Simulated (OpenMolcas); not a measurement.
# Ir⁶⁺ among point charges: CASSCF and CASPT2 levels and susceptibility

Aim: the splitting of the states of Ir⁶⁺ in the field of 8 point charges, its lowest levels with spin-orbit coupling and its magnetic susceptibility.

The numbers are computed with OpenMolcas 26.06 (state-averaged CASSCF and CASPT2, spin-orbit coupling by RASSI with atomic mean-field integrals), except any that are marked as measured or tabulated.

### 1 What is computed

```
Species                           : Ir⁶⁺ (iridium, Z = 77, 71 electrons)
Basis                             : ANO-RCC-VTZP [8s7p5d3f1g], 84 functions
Scalar Hamiltonian                : DKH2, point nucleus
Inactive shells                   : 1s 2s 2p 3s 3p 3d 4s 4p 4d 4f 5s 5p
Active space                      : 3 electrons in 5 orbitals (5d)
Some configurations of this space : 5d3
Orbitals                          : optimised for each spin and parity, averaged over all roots
```

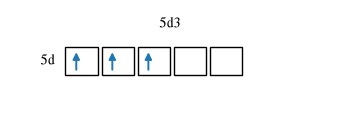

The shells outside the core, filled by Hund's rule for the drawing.

The ion sits among 8 point charges of -1.2 e arranged as a cube (Oh), 2.01 Å from the ion.

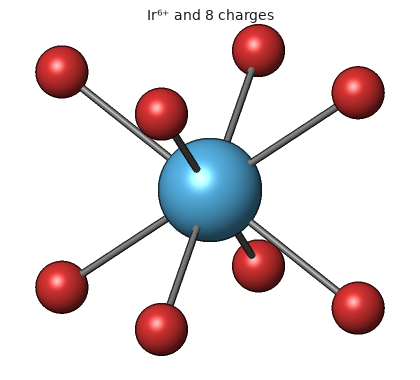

The ion and the point charges (red).

The work runs as a chain of OpenMolcas steps in one folder; each step below is one input file. Labels, J, g values, rates, χT and fits are worked out afterwards by a script from the matrices that RASSI stores. The input lists half of the charges; inversion (Group=XYZ) makes the rest.

### 2 GATEWAY and SEWARD: basis and integrals

a.inp

```
&GATEWAY
Coord
1

Ir 0.0 0.0 0.0
Basis=ANO-RCC-VTZP
Group=XYZ
NoMove
AngMom=0.0 0.0 0.0
AMFI
XField
4 Angstrom 0
1.160474 1.160474 1.160474 -1.200000
1.160474 1.160474 -1.160474 -1.200000
1.160474 -1.160474 1.160474 -1.200000
1.160474 -1.160474 -1.160474 -1.200000
&SEWARD
```

Launch:

```bash
OMP_NUM_THREADS=1 MOLCAS_MEM=1689 MOLCAS_PROJECT=a pymolcas a.inp > a.log
```

Output:

```text
Basis set label: IR.ANO-RCC...8S7P5D3F1G.

      Electronic valence basis set:
      ------------------
      Associated Effective Charge  77.000000 au
      Associated Actual Charge     77.000000 au
      Nuclear Model: Point charge

      Shell  nPrim  nBasis  Cartesian Spherical Contaminant
         s      24       8        X
         p      21       7        X
         d      15       5                 X
         f      11       3                 X
         g       4       1                 X
                  Relativistic Douglas-Kroll-Hess integrals:
                    - DKH order of Hamiltonian: 2
                    - DKH order of Properties : 0
                  Atomic mean-field integrals
```

### 3 Reference wave functions, quartets of even parity, 10 roots

a.inp

```
&RASSCF
FileOrb=start.orb
Symmetry=1
Spin=4
nActEl=3 0 0
Inactive=15 19
Ras2=5 0
CIRoot=10 10 1
SDav=10
CIMx=300
Iter=120 100
PrWF=0.3
OrbListing=Nothing
MaxOrb=0
>>> COPY $Project.JobIph JOB001
```

start.orb holds the contracted functions of the basis, ordered by shell, or the orbitals of the step before.

Output (excerpt; [...] marks lines left out):

```text
[...]
      Number of active orbitals                  5
[...]
      Spin quantum number                      1.5
[...]
      Active orbitals                            5   0
[...]
      Number of CSFs                            10
      Number of root(s) required                10
[...]
      Convergence after  8 iterations
[...]
      Natural orbitals and occupation numbers for root  1
      sym 1:   0.074596   0.074596   0.925404   0.925404   1.000000
      Natural orbitals and occupation numbers for root  2
      sym 1:   0.035450   0.964550   0.964550   0.035450   1.000000
      Natural orbitals and occupation numbers for root  3
      sym 1:   0.986163   0.013837   1.000000   0.013837   0.986163
::    RASSCF root number  1 Total energy: -17817.68136430
::    RASSCF root number  2 Total energy: -17817.68136430
::    RASSCF root number  3 Total energy: -17817.68136430
[...]
::    RASSCF root number  7 Total energy: -17817.64961424
::    RASSCF root number  8 Total energy: -17817.60348814
::    RASSCF root number  9 Total energy: -17817.60348814
::    RASSCF root number 10 Total energy: -17817.60348814
```

### 4 Reference wave functions, doublets of even parity, 40 roots

a.inp

```
&RASSCF
FileOrb=start.orb
Symmetry=1
Spin=2
nActEl=3 0 0
Inactive=15 19
Ras2=5 0
CIRoot=40 40 1
SDav=40
CIMx=300
Iter=120 100
PrWF=0.3
OrbListing=Nothing
MaxOrb=0
>>> COPY $Project.JobIph JOB002
```

Launch:

```bash
OMP_NUM_THREADS=1 MOLCAS_MEM=1689 MOLCAS_PROJECT=a pymolcas a.inp > a.log
```

Output (excerpt; [...] marks lines left out):

```text
[...]
      Number of active orbitals                  5
[...]
      Spin quantum number                      0.5
[...]
      Active orbitals                            5   0
[...]
      Number of CSFs                            40
      Number of root(s) required                40
[...]
      Convergence after  7 iterations
[...]
      Natural orbitals and occupation numbers for root  1
      sym 1:   0.111572   0.134504   0.951673   0.086900   1.715351
      Natural orbitals and occupation numbers for root  2
      sym 1:   0.110412   0.087480   1.715351   0.135084   0.951673
      Natural orbitals and occupation numbers for root  3
      sym 1:   0.570083   0.265041   1.036834   0.450550   0.677492
::    RASSCF root number  1 Total energy: -17817.61381873
::    RASSCF root number  2 Total energy: -17817.61381873
::    RASSCF root number  3 Total energy: -17817.60353948
[...]
::    RASSCF root number 27 Total energy: -17817.55943267
::    RASSCF root number 28 Total energy: -17817.55943267
::    RASSCF root number 29 Total energy: -17817.50990323
::    RASSCF root number 30 Total energy: -17817.50990323
```

### 5 RASSI: spin-orbit coupling between the states

a.inp

```
&RASSI
NrOfJobIphs=2 10 40
1 2 3 4 5 6 7 8 9 10
1 2 3 4 5 6 7 8 9 10 11 12 13 14 15 16 17 18 19 20 21 22 23 24 25 26 27
28 29 30 31 32 33 34 35 36 37 38 39 40
IphNames
JOB001
JOB002
EJob
SpinOrbit
DIPRint=1.0
SOCoupling=1000.0
Subsets=2
Property=9
'ANGMOM' 1 'ANGMOM' 2 'ANGMOM' 3 'MLTPL  1' 1 'MLTPL  1' 2 'MLTPL  1' 3
'AMFI' 1 'AMFI' 2 'AMFI' 3
SOProperty=3
'ANGMOM' 1 'ANGMOM' 2 'ANGMOM' 3
```

Output:

```text
SPIN-FREE ENERGIES:
  (Shifted by EMIN (a.u.) =     -17817.6813643042)

 SF State       Relative EMIN(au)   Rel lowest level(eV)    D:o, cm**(-1)      L_eff

     1             0.0000000000        0.0000000000              0.0000         3.0
     2             0.0000000000        0.0000000000              0.0000         3.0
     3             0.0000000000        0.0000000000              0.0000         3.0
     4             0.0142938105        0.3889543977           3137.1288         3.0
     5             0.0142938105        0.3889543977           3137.1288         3.0
     6             0.0142938105        0.3889543977           3137.1288         3.0
     7             0.0317500675        0.8639633491           6968.3344         3.0
    11             0.0675455751        1.8380087337          14824.5402         4.0
    12             0.0675455751        1.8380087337          14824.5402         4.0
    13             0.0778248259        2.1177213981          17080.5750         3.9
    14             0.0778248259        2.1177213981          17080.5750         3.9
    15             0.0778248259        2.1177213981          17080.5750         3.9
    10             0.0778761627        2.1191183427          17091.8421         1.0
     8             0.0778761627        2.1191183427          17091.8421         1.0
     9             0.0778761627        2.1191183427          17091.8421         1.0
    16             0.0786211637        2.1393908525          17255.3509         4.2
    17             0.0786211637        2.1393908525          17255.3509         4.2
    18             0.0786211637        2.1393908525          17255.3509         4.2
    19             0.0880825885        2.3968493367          19331.8936         4.0
    20             0.0982683555        2.6740181775          21567.4111         2.8
    21             0.0982683555        2.6740181775          21567.4111         2.8
    22             0.0982683555        2.6740181775          21567.4111         2.8
    23             0.1044531160        2.8423140842          22924.8091         4.5
    24             0.1044531160        2.8423140842          22924.8091         4.5
    25             0.1044531160        2.8423140842          22924.8091         4.5
    26             0.1049411417        2.8555939412          23031.9184         4.8
    27             0.1049411417        2.8555939412          23031.9184         4.8
    28             0.1049411417        2.8555939412          23031.9184         4.8
    29             0.1117535958        3.0409702590          24527.0792         4.7
    30             0.1117535958        3.0409702590          24527.0792         4.7
    31             0.1201869188        3.2704526679          26377.9797         4.1
    32             0.1201869188        3.2704526679          26377.9797         4.1
    33             0.1201869188        3.2704526679          26377.9797         4.1
    34             0.1206534695        3.2831481592          26480.3757         2.5
    35             0.1206534695        3.2831481592          26480.3757         2.5
    36             0.1219316339        3.3179287850          26760.9004         2.9
    37             0.1219316339        3.3179287850          26760.9004         2.9
    38             0.1219316339        3.3179287850          26760.9004         2.9
    39             0.1714610786        4.6656936353          37631.3570         3.0
    40             0.1714610786        4.6656936353          37631.3570         3.0
Eigenvalues of complex Hamiltonian:
   -----------------------------------
  (Shifted by EMIN (a.u.) =     -17817.6813643042)

 SO State       Relative EMIN(au)   Rel lowest level(eV)    D:o, cm**(-1)     J-value

     1            -0.0668879991        0.0000000001              0.0000         1.1
     2            -0.0668879991        0.0000000000              0.0000         1.4
     3            -0.0668879991        0.0000000000              0.0000         1.4
     4            -0.0668879991        0.0000000001              0.0000         1.1
     5            -0.0345032594        0.8812336617           7107.6288         2.0
     6            -0.0345032594        0.8812336617           7107.6288         2.0
     7            -0.0271315599        1.0818278242           8725.5298         1.7
     8            -0.0271315599        1.0818278242           8725.5298         1.7
     9            -0.0271315599        1.0818278242           8725.5298         2.3
    10            -0.0271315599        1.0818278242           8725.5298         2.3
    11            -0.0013601309        1.7831041318          14381.7047         2.8
    12            -0.0013601309        1.7831041318          14381.7047         2.7
    13            -0.0013601309        1.7831041318          14381.7047         2.7
    14            -0.0013601309        1.7831041318          14381.7047         2.8
    15            -0.0009454379        1.7943885040          14472.7193         2.8
    16            -0.0009454379        1.7943885040          14472.7193         2.8
    17             0.0009221781        1.8452089227          14882.6136         2.8
    18             0.0009221781        1.8452089227          14882.6136         2.8
    19             0.0133065025        2.1822035597          17600.6587         3.2
    20             0.0133065025        2.1822035596          17600.6587         2.9
    21             0.0133065025        2.1822035596          17600.6587         2.9
    22             0.0133065025        2.1822035597          17600.6587         3.2
    23             0.0135007625        2.1874896432          17643.2938         3.5
    24             0.0135007625        2.1874896432          17643.2938         3.5
    25             0.0237880508        2.4674210179          19901.0926         3.1
    26             0.0237880508        2.4674210178          19901.0926         3.2
    27             0.0237880508        2.4674210179          19901.0926         3.1
    28             0.0237880508        2.4674210178          19901.0926         3.2
    29             0.0264769917        2.5405908272          20491.2469         2.9
    30             0.0264769917        2.5405908272          20491.2469         2.4
    31             0.0264769917        2.5405908272          20491.2469         3.0
    32             0.0264769917        2.5405908272          20491.2469         2.3
    33             0.0349073819        2.7699934302          22341.5037         0.8
    34             0.0349073819        2.7699934302          22341.5037         0.8
    35             0.0622602588        3.5143031294          28344.7663         3.0
    36             0.0622602588        3.5143031294          28344.7663         3.0
    37             0.0622602588        3.5143031293          28344.7663         3.1
    38             0.0622602588        3.5143031293          28344.7663         3.1
    39             0.0635163551        3.5484832512          28620.4476         2.8
    40             0.0635163551        3.5484832512          28620.4476         2.8
    41             0.0664280814        3.6277153586          29259.4976         3.2
Weights of the five most important spin-orbit-free states for each spin-orbit state.

 SO State  Total energy (au)           Spin-free states, spin, and weights
 -------------------------------------------------------------------------------------------------------
    1        -0.066888       2 1.5  0.2208    3 1.5  0.1639    1 1.5  0.1074    5 1.5  0.1013    4 1.5  0.0943
    2        -0.066888       3 1.5  0.1892    1 1.5  0.1686    2 1.5  0.1344    6 1.5  0.1333    4 1.5  0.1010
    3        -0.066888       1 1.5  0.2151    3 1.5  0.1649    4 1.5  0.1202    2 1.5  0.1122    6 1.5  0.0872
    4        -0.066888       2 1.5  0.1888    1 1.5  0.1651    5 1.5  0.1484    3 1.5  0.1382    6 1.5  0.0710
    5        -0.034503       3 1.5  0.2511    2 1.5  0.2511    1 1.5  0.2511    4 1.5  0.0662    6 1.5  0.0662
    6        -0.034503       3 1.5  0.2511    2 1.5  0.2511    1 1.5  0.2511    4 1.5  0.0662    6 1.5  0.0662
    7        -0.027132       6 1.5  0.2215    2 1.5  0.1355    4 1.5  0.1298    7 1.5  0.1257    3 1.5  0.1251
    8        -0.027132       6 1.5  0.2190    2 1.5  0.1418    4 1.5  0.1278    7 1.5  0.1257    5 1.5  0.1173
    9        -0.027132       5 1.5  0.1923    4 1.5  0.1815    1 1.5  0.1301    3 1.5  0.1277    7 1.5  0.1257
   10        -0.027132       5 1.5  0.1964    4 1.5  0.1796    1 1.5  0.1447    7 1.5  0.1257    3 1.5  0.1070
   11        -0.001360       1 1.5  0.2285    3 1.5  0.2003    2 1.5  0.1613    7 1.5  0.1557    6 1.5  0.0457
   12        -0.001360       2 1.5  0.2321    3 1.5  0.1931    1 1.5  0.1648    7 1.5  0.1557    4 1.5  0.0388
```

These steps took 11 s in all on 1 thread of Arm Neoverse V1, shared host.

Spin-free states, with their symmetry labels:

| state | degeneracy | E (cm-1) | free-ion L (%) |
| --- | --- | --- | --- |
| 4T1 | 3 | 0 | F (99) |
| 4T2 | 3 | 3137 | F (100) |
| 4A2 | 1 | 6968 | F (100) |
| 2E | 2 | 14825 | G (66) |
| 2T2 | 3 | 17081 | G (92) |
| 4T1 | 3 | 17092 | P (99) |
| 2T1 | 3 | 17255 | G (79) |
| 2A1 | 1 | 19332 | G (100) |
| 2T1 | 3 | 21567 | P (68) |
| 2T2 | 3 | 22925 | H (75) |
| 2T1 | 3 | 23032 | H (86) |
| 2E | 2 | 24527 | H (78) |
| 2T1 | 3 | 26378 | H (62) |
| 2E | 2 | 26480 | D (82) |
| 2T2 | 3 | 26761 | D (77) |
| 2T2 | 3 | 37631 | F (98) |
| 2T1 | 3 | 37723 | F (97) |
| 2A2 | 1 | 38814 | F (100) |
| 2T2 | 3 | 58791 | D (98) |
| 2E | 2 | 59059 | D (100) |

With spin-orbit coupling:

```csv
E (cm-1),Degeneracy,Label,2S+1,g
0.0,4,Γ8,4,
7108,2,Γ7,4,1.98 1.98 1.98
8726,4,Γ8,4,
14382,4,Γ8,4,
14473,2,Γ7,4,3.74 3.74 3.74
14883,2,Γ6,4,1.87 1.87 1.87
17601,4,Γ8,4,
17643,2,Γ6,4,3.54 3.54 3.54
19901,4,Γ8,4,
20491,4,Γ8,4,
22342,2,Γ6,4,2.15 2.15 2.15
28345,4,Γ8,2,
28620,2,Γ7,2,2.82 2.82 2.82
29259,2,Γ6,2,0.20 0.20 0.20
30135,4,Γ8,2,
31134,2,Γ6,2,1.51 1.51 1.51
32033,2,Γ7,4,2.57 2.57 2.57
32036,4,Γ8,2,
32170,4,Γ8,4,
36932,4,Γ8,2,
38220,2,Γ6,2,1.25 1.25 1.25
39622,4,Γ8,2,
39937,2,Γ6,2,3.82 3.82 3.82
40845,2,Γ7,2,3.76 3.76 3.76
```

Principal g values are given for doublets only; a zero marks a field direction without first-order Zeeman splitting.

Powder χT (cm³ K/mol): 0.10 at 2 K, 0.10 at 5 K, 0.10 at 10 K, 0.10 at 20 K, 0.10 at 50 K, 0.11 at 100 K, 0.11 at 150 K, 0.11 at 200 K, 0.12 at 250 K, 0.12 at 300 K.

A ligand-field fit to the states below 45000 cm-1 gives 10Dq = -3840 cm-1, B = 967 cm-1 and C = 4046 cm-1 (C/B = 4.18), with a deviation of 73 cm-1.

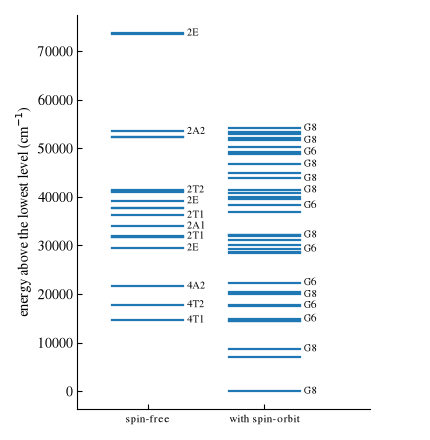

The states in the field without (left) and with (right) spin-orbit coupling.

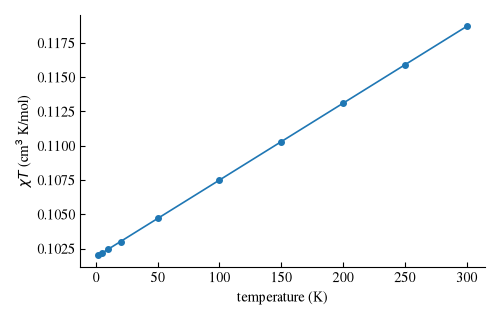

χT against temperature.

Orbitals of the lowest block (energies include the constant potential of the surroundings):

| shell | space | energy (hartree) | mean occupation | ⟨r²⟩ (bohr²) |
| --- | --- | --- | --- | --- |
| 1s | inactive | -2806.7772 | 2.000 | 0.000388 |
| 2s | inactive | -497.2333 | 2.000 | 0.00633 |
| 2p | inactive | -434.1011 | 6.000 | 0.00529 |
| 3s | inactive | -119.1255 | 2.000 | 0.0413 |
| 3p | inactive | -100.2204 | 6.000 | 0.0421 |
| 3d | inactive | -78.4013 | 10.000 | 0.0352 |
| 4s | inactive | -27.0911 | 2.000 | 0.203 |
| 4p | inactive | -20.7436 | 6.000 | 0.229 |
| 4d | inactive | -12.5905 | 10.000 | 0.264 |
| 4f | inactive | -3.5283 | 14.000 | 0.337 |
| 5s | inactive | -4.6411 | 2.000 | 1.06 |
| 5p | inactive | -2.8008 | 6.000 | 1.35 |
| 5d | RAS2 |  | 3.000 | 2.20 |

(Part 1 of 2 ends here.)
